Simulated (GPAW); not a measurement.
# BaO: electron bands

BaO (space group Fm3̄m, No. 225), a = 5.500 Å. These bands were calculated in GPAW with the PBE functional (a plane-wave cutoff of 600 eV). Dots are the computed points. Zero is the top of the valence band.

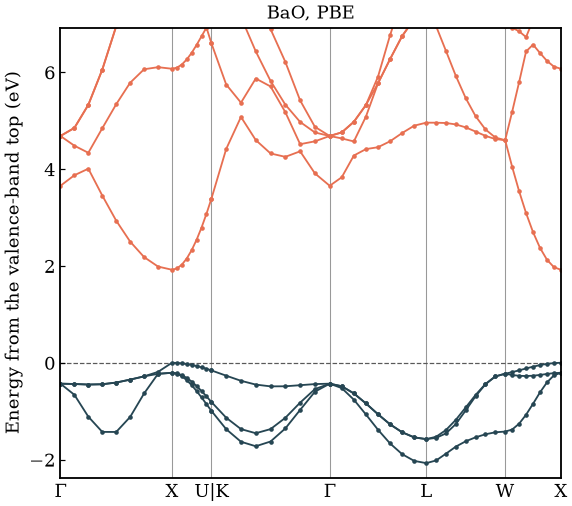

Both band edges lie at X on this path. The gap is 1.92 eV and direct on this path, to within 0.01 eV. The uppermost set of filled bands, three in number, spans 2.1 eV on these lines. Gaps from PBE tend to fall short of measured ones, often by a third or more. Spin–orbit coupling isn't included.

| point | highest filled (eV) | lowest empty (eV) | difference (eV) |
| --- | --- | --- | --- |
| Γ | −0.43 | 3.66 | 4.09 |
| X | 0.00 | 1.92 | 1.92 |
| U | −0.16 | 3.39 | 3.55 |
| K | −0.16 | 3.39 | 3.55 |
| L | −1.58 | 4.96 | 6.54 |
| W | −0.23 | 4.60 | 4.82 |

Measured cost of this study's runs, whether or not they are used above (GPAW, PBE, BaO, 2 atoms, cutoff 600 eV), all on 4 MPI ranks of Arm Neoverse V2, shared host:

| run | k-mesh | wall time |
| --- | --- | --- |
| SCF | 8×8×8 | 6.1 s |
| bands | – | 6.2 s |

Each time is that of one step. Some steps read the files of earlier runs, which need not all be listed here.
